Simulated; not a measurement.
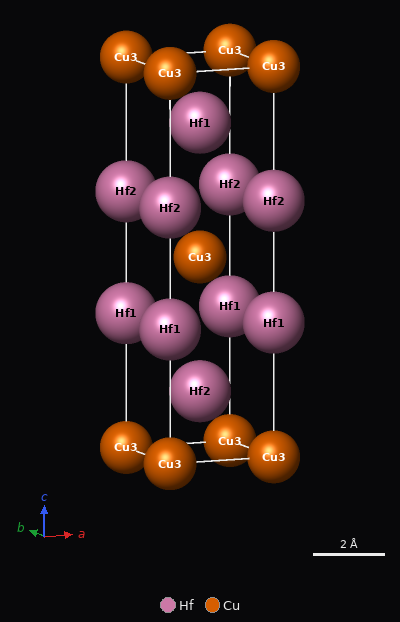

The structure as given in the input (spheres-only view of the cell 2 times as large as that of the calculation, set on its symmetry axes, seen slightly off an axis; atoms are numbered from 1 in the order of the input). An atom can appear more than once, as a periodic image.

**Single-point calculation of Hf$_{2}$Cu**

The run: single-point calculation of Hf$_{2}$Cu (I4/mmm, 3 atoms in the cell). Method and program: DFT PBEsol, scalar-relativistic, plane waves, PAW, no spin polarisation.

The structure derives from an entry of the Crystallography Open Database. It belongs to a series of runs on one base structure; here: states of the whole zone by energy, transport at constant relaxation time. Figures and captions count atoms from 1; the log counts them from 0 in places.

Input
```yaml
crystal:
  lattice:
    - [-1.5843934784, 1.5843934784, 5.569159063]
    - [1.5843934784, -1.5843934784, 5.569159063]
    - [1.5843934784, 1.5843934784, -5.569159063]
  atoms:
    - { symbol: Hf, position: [0.3439021676, 0.3439021676, 0.0] }
    - { symbol: Hf, position: [0.6560978324, 0.6560978324, 0.0] }
    - { symbol: Cu, position: [0.0, 0.0, 0.0] }
basis:
  ecutwfc: 420
  ecutrho_ratio: 4
kpoints:
  mp_grid: { grid: [16, 16, 16] }
hamiltonian:
  xc: pbesol
scf:
  occupations: { method: gaussian, width: 0.05 }
output:
  forces: true
  stress: true
  eigenvalues: true
  states_by_energy: { minimum_broadening: 0.05 }
```

Run on 4 threads of Arm Neoverse V1, 24 GiB of memory available, shared host.

Launched with:
```bash
dft run input.yaml --threads 4 --pin off --max-ram 9216MiB --backend cpu --events-out ev --progress --plain --runs-dir out
```

What the program printed
```
basis.fft_grid_basis auto: the FFT boxes are laid along the combinations [[1, 0, 1], [0, 1, 1], [0, 0, 1]] of the cell's own vectors, 3.169, 3.169 and 6.003 Å long. The dense box has 24×24×45 points. Along the cell's own vectors, as sized, it would have 45×45×45, 3.52 times as many. Of the 16 symmetry operations that the crystal satisfies within crystal.symmetry.tolerance (time reversal apart; of a slab, those that keep its plane) the dense box along the cell's own vectors carries 16, and the one as laid loses 12 of those. basis.fft_grid_basis: typed keeps the cell's own vectors: state it where this run's energies or levels are differenced outside the engine with another run's, or held beside a run that keeps those vectors.
Engine: dft, aarch64-unknown-linux-gnu
Pseudopotentials: kind: paw
Pseudopotential: Hf, paw, valence charge 26, recommended cutoff 420 eV (normal), Hf.paw
Pseudopotential: Cu, paw, valence charge 19, recommended cutoff 420 eV (normal), Cu.paw
Functional definition: PBEsol
  exchange = pbesol_x
  correlation = pbesol_c
Crystal: 3 atoms, lattice volume = 55.921 Å³
Basis set: ecut = 420 eV, 1087 PW (Γ), FFT grids on a1+a3, a2+a3, a3, exchange–correlation on 48×48×90 points (8 copies of the dense FFT grid, shifted against one another)
Bands: 43, of which v1, the nominal top of the filled ones, is band 36 counted from 1 (35 counted from 0)
Symmetry: 16 space group operations
Space group: I4/mmm (ITA 139), of the structure as read, at distance tolerance 3.8e-5 Å
k-points: 349 of 4096
Non-local potential: Hf, projectors of the file, l = 0: 3, l = 1: 2, l = 2: 2, l = 3: 3
Non-local potential: Cu, projectors of the file, l = 0: 3, l = 1: 2, l = 2: 3, l = 3: 1
PAW form: soft (Blöchl's): semilocal exchange-correlation on the pseudo side does not see the compensation charge
PAW frozen core: Hf, regenerated for the run's functional, and the local potential with it (the file was generated under x = pbe(κ = 0.804, μ = 0.2195149727645171), c = pbe(β = 0.06672455060314922))
PAW frozen core: Cu, regenerated for the run's functional, and the local potential with it (the file was generated under x = pbe(κ = 0.804, μ = 0.2195149727645171), c = pbe(β = 0.06672455060314922))
PAW one-centre angular grid: Hf, 590 points (default); XC on 64 Gauss nodes
PAW one-centre angular grid: Cu, 590 points (default); XC on 64 Gauss nodes
Initial density: superposition of atomic densities (neutral atoms: chi_scale 0, normalization atom), corrected by the library's trained network
Initial wavefunctions: pseudopotential atomic-orbital guess
Functional: x = pbesol(κ = 0.804, μ = 0.12345679012345678), c = pbesol(β = 0.046)
SCF iter   1: F=—  HF=-37785.290764 eV  |F-HF|=—  |Δ(HF+E_count)|=         —  Δρ=1.52e-2  dr2=1.20e-1  ethr=1.77e-3  ⟨swp⟩=5.6  Hψ=47106  notcnv=0  defer=53
preconditioner: auto → Kerker (q_TF=auto, 2.839 Å⁻¹)  [metal: Δε(μ)=0.008 eV  Ē_g=15.744 eV  σ=0.050 eV  W_gap=0.09  n_scr=24 (ndim 8)  ℏωp=38.1 eV  f_vac=0.000  D(μ)=1.51/eV (n_scr^D=10)]
SCF iter   2: F=—  HF=-37785.279239 eV  |F-HF|=—  |Δ(HF+E_count)|=   1.15e-2  Δρ=3.13e-3  dr2=1.45e-2  ethr=1.69e-4  ⟨swp⟩=2.0  Hψ=22226  notcnv=0  defer=754
SCF iter   3: F=—  HF=-37785.277645 eV  |F-HF|=—  |Δ(HF+E_count)|=   1.59e-3  Δρ=2.47e-3  dr2=8.32e-3  ethr=2.04e-5  ⟨swp⟩=1.0  Hψ=14103  notcnv=0  defer=754
SCF iter   4: F=—  HF=-37785.276551 eV  |F-HF|=—  |Δ(HF+E_count)|=   1.09e-3  Δρ=3.98e-4  dr2=3.27e-4  ethr=1.17e-5  ⟨swp⟩=2.0  Hψ=17000  notcnv=0  defer=754
SCF iter   5: F=—  HF=-37785.276613 eV  |F-HF|=—  |Δ(HF+E_count)|=   6.18e-5  Δρ=4.08e-4  dr2=7.37e-5  ethr=4.61e-7  ⟨swp⟩=2.0  Hψ=25238  notcnv=0  defer=754
SCF iter   6: F=—  HF=-37785.276492 eV  |F-HF|=—  |Δ(HF+E_count)|=   1.21e-4  Δρ=1.09e-4  dr2=7.65e-6  ethr=1.04e-7  ⟨swp⟩=2.3  Hψ=25549  notcnv=0  defer=754
SCF iter   7: F=—  HF=-37785.276496 eV  |F-HF|=—  |Δ(HF+E_count)|=   4.16e-6  Δρ=3.47e-5  dr2=9.33e-7  ethr=1.08e-8  ⟨swp⟩=2.1  Hψ=26522  notcnv=0  defer=754
SCF iter   8: F=-37785.276496 eV  HF=-37785.276496 eV  |F-HF|=1.76e-8  |Δ(HF+E_count)|=   4.10e-8  Δρ=1.04e-5  dr2=5.53e-8  ethr=1.41e-10  ⟨swp⟩=9.2  Hψ=79189  notcnv=0
SCF 1 converged in 8 iterations: F = -37785.276496 eV  dr2 = 5.53e-8
  greatest PAW one-centre occupation: 1.000 electrons in one spin orbital (limit 2), on the Cu atom at site 2 (counted from 0), in its partial waves of l = 0
NSCF: frozen V_eff on 8 k-points
SCF converged after 8 iterations
Free energy (F): -37785.276496 eV
Harris-Foulkes:  -37785.276496 eV  (|F-HF|=1.76e-8)
Internal energy: -37785.274741 eV  (E = F + TS)
E sigma→0 (E₀):  -37785.275619 eV
Entropy (-TS):   -0.001755 eV (-0.585 meV/atom)
Fermi energy:    19.324118 eV
--- Per-component energies (eV) ---
  E_band       = -273.393608
  E_kinetic    = 1148.212112
  E_local      = -14125.839808  (includes V_loc(G=0)·N_el)
  E_nonlocal   = -2090.271929
  E_hartree    = 6523.553791
  E_xc         = -684.790793
  E_vxc        = -647.653308  (∫ρ·V_xc dr)
  E_paw        = -15237.395884  (= ΣΔE_a)
  E_vpaw       = 2395.047386  (= ΣTr[D̂ρ^β])
  E_aug_tail   = 0.000243  (compensation charges beyond the density's cutoff)
  E_ewald      = -13321.450858
  E_core_change = 2.708385  (= ΣΔE_core)
  E_smearing   = -0.001755  (= −TS)
  E_closure    = -0.000000  (closes the sum)
  Σ components = -37785.276496   (vs F -37785.276496, Δ=0.00e0)
--- Forces (eV/Å), atoms counted from 1 ---
  atom   1  Hf     0.00000000     0.00000000    -0.00418928
  atom   2  Hf     0.00000000     0.00000000     0.00418928
  atom   3  Cu    -0.00000000     0.00000000     0.00000000
  max |Σ_I F_I| component: 1.04e-17 eV/Å
--- Stress (GPa, compression-positive) ---
       -3.813487      -0.000000      -0.000000
       -0.000000      -3.813487       0.000000
       -0.000000      -0.000000      -3.810352
  P = ⅓ Tr σ = -3.8124 GPa (-38.124 kbar)
--- Band table (eV; the first three rows and the last of 349) ---
  k-point 0: bands = ["-93.4917", "-51.0223", "-51.0223", "-50.9557", "-42.4996", "-42.4347", "-11.4435", "-11.0418", "-11.0418", "-10.8865", "-10.8352", "-10.8352", "7.5356", "7.5481", "7.5481", "7.5536", "7.5619", "7.5641", "7.5661", "7.5661", "7.5813", "7.5894", "7.5894", "7.6035", "7.6035", "7.6068", "11.3653", "15.3628", "15.4162", "15.4840", "16.1203", "16.1203", "16.2602", "17.6159", "18.3308", "19.9525", "21.7170", "21.7170", "21.9535", "22.6316", "22.6316", "22.9448", "23.6231"]
  k-point 1: bands = ["-93.4917", "-51.0225", "-51.0225", "-50.9557", "-42.4969", "-42.4343", "-11.4370", "-11.0682", "-11.0591", "-10.8706", "-10.8568", "-10.8477", "7.5374", "7.5468", "7.5488", "7.5537", "7.5634", "7.5638", "7.5658", "7.5663", "7.5826", "7.5879", "7.5890", "7.6016", "7.6021", "7.6067", "11.5302", "15.4125", "15.4406", "15.5775", "16.0903", "16.1884", "16.2350", "17.7303", "18.2561", "19.9607", "21.3702", "21.4703", "21.6282", "22.6188", "22.7582", "23.3687", "24.0059"]
  k-point 2: bands = ["-93.4917", "-51.0228", "-51.0228", "-50.9556", "-42.4891", "-42.4333", "-11.4198", "-11.1207", "-11.1080", "-10.9156", "-10.8833", "-10.8474", "7.5425", "7.5452", "7.5508", "7.5532", "7.5624", "7.5650", "7.5651", "7.5678", "7.5858", "7.5858", "7.5883", "7.5963", "7.5984", "7.6055", "12.0071", "15.5138", "15.5475", "15.7287", "16.0201", "16.1559", "16.4900", "18.0285", "18.0513", "19.9512", "20.8812", "20.9884", "21.4254", "22.2931", "22.6262", "23.6212", "24.8775"]
  k-point 348: bands = ["-93.4917", "-51.0223", "-51.0223", "-50.9557", "-42.4965", "-42.4379", "-11.3504", "-11.0482", "-11.0482", "-10.9876", "-10.8285", "-10.8285", "7.5309", "7.5493", "7.5493", "7.5549", "7.5563", "7.5662", "7.5662", "7.5734", "7.5833", "7.5833", "7.5868", "7.6040", "7.6087", "7.6087", "12.7311", "13.2624", "15.2139", "15.2872", "16.1229", "16.1229", "16.2643", "17.9782", "18.4138", "19.7602", "20.8002", "20.8002", "22.5269", "23.5704", "24.8486", "24.8486", "25.0340"]
```

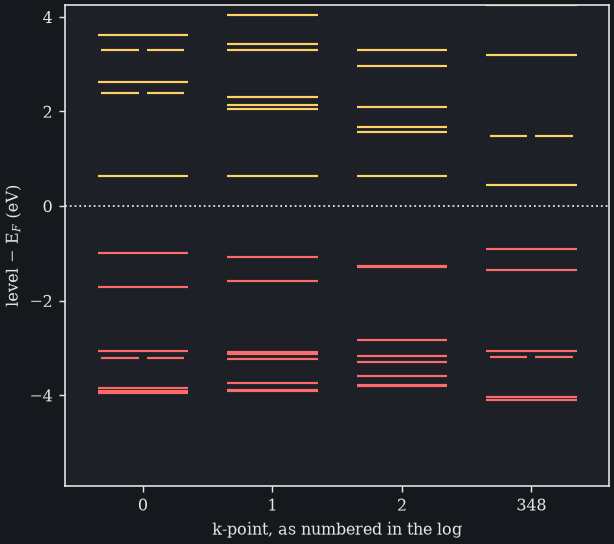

Kohn–Sham levels near the Fermi level (dotted) at the few k-points that the log prints; levels within 0.02 eV of each other stand side by side. The system is metallic on the full mesh.

Key numbers

- outcome: converged
- space group (tolerance 0.01 Å): I4/mmm (139)
- electrons treated: 71
- free energy: −37785.2765 eV
- Fermi energy: 19.324 eV
- gap on the k-point mesh: none (metallic)
- pressure: −3.81 GPa
- largest force (length of the vector): 0.004 eV/Å
- wall time: 17 min (CPU time 63 min)
- peak memory: 2.4 GiB

Notes

Spin–orbit coupling is left out, which matters for Hf.
